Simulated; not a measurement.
# Structure of WC

WC, cubic, space group Fm3̄m (No. 225); a = 4.365 Å. This is the relaxed structure, by r²SCAN.

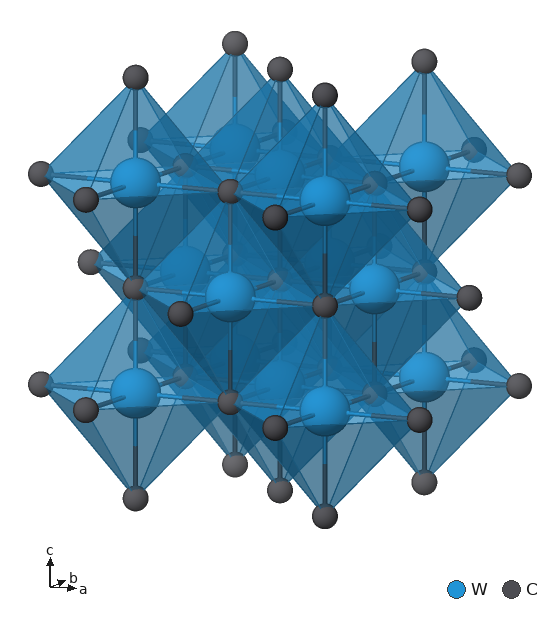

The W atoms sit inside the shaded polyhedra. Thin lines mark the conventional cell. Atoms beyond the cell are drawn where they complete the neighbours of those inside.

Around each W lie six C, at the corners of a regular octahedron, 2.18 Å away. The WC₆ octahedra share edges and corners with one another. Each C is bound to six W. Taken together, the bonds run through the whole crystal in three dimensions.

The conventional cell holds 4 formula units in 83.2 Å³, which makes a density of 15.64 g/cm³.

Run time: 19 s on 4 threads of Intel Xeon at 2.70GHz, shared host (cell relaxation, r2SCAN, WC, 2 atoms, k-mesh 14×14×14, cutoff 500 eV).
